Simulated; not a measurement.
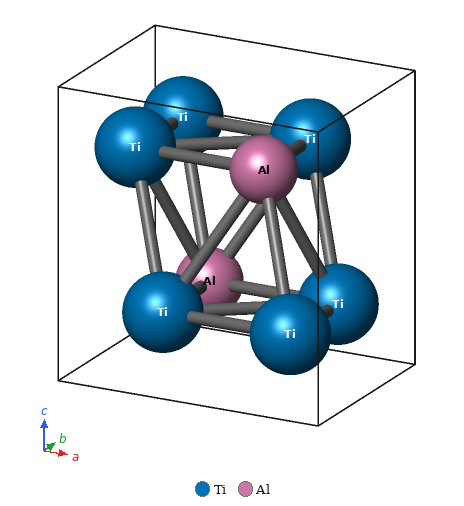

The structure above is drawn in ball-and-stick style and viewed slightly off an axis. One conventional unit cell is outlined, and atoms on its boundary appear in each equivalent place. Cell: a = 5.76 Å, b = 5.76 Å, c = 4.65 Å, α = 90.00°, β = 90.00°, γ = 120.00°.

Provenance: a structure as deposited in the Crystallography Open Database. Earlier steps of the study may have refined or changed the cell and positions. The program was used for an electronic-structure calculation on it.

### Characterise what is shown.

Its composition is Ti₃Al. Its lattice is primitive hexagonal, its space group P6_3/mmc (No. 194). In the cell are 6 Ti, 2 Al, which makes 2 formula units. The coordination shell of Ti holds eight Ti and four Al in an anticuboctahedral arrangement (about 2.8 to 2.9 Å to Ti, 2.9 Å to Al). About every Al there are twelve Ti in an anticuboctahedral arrangement at about 2.8 Å. The bonds build a three-dimensional framework.

Calculation details: DFT LDA, scalar-relativistic, plane waves, PAW; an energy cutoff of 420 eV, a 12×12×8 mesh of k-points, Gaussian smearing of 0.1 eV, no spin polarisation.

### Predict the gap.

A metal: bands cross the Fermi level.

### List the Bader charges.

Ti +0.31 e; Al -0.92 e.

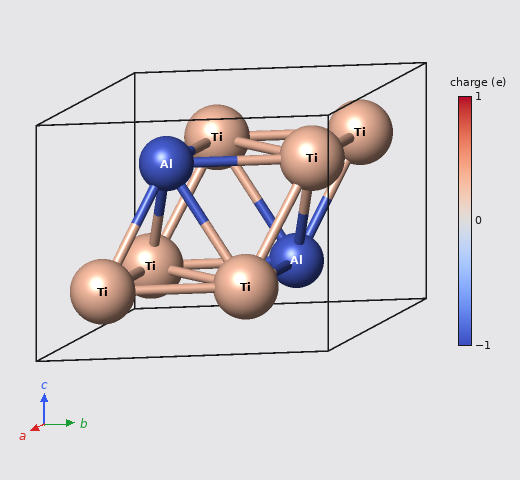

The atoms coloured by those charges. The run's cell of 8 atoms is drawn.

### Do the forces and the stress vanish for this geometry?

No. The largest force is 0.02 eV/Å. The pressure is -7.7 GPa, so the cell would contract.

Time and hardware: the LDA single point behind this (8 atoms in its input) took 87 s of wall time on one thread of Intel Xeon Platinum 8559C (Emerald Rapids), with a peak memory of 1.1 GiB. Launch command: `dft run input.yaml --threads 1 --pin off --max-ram 2560MiB --backend cpu --events-out ev --progress --plain --runs-dir out`. The host was shared, and the program was a development build.
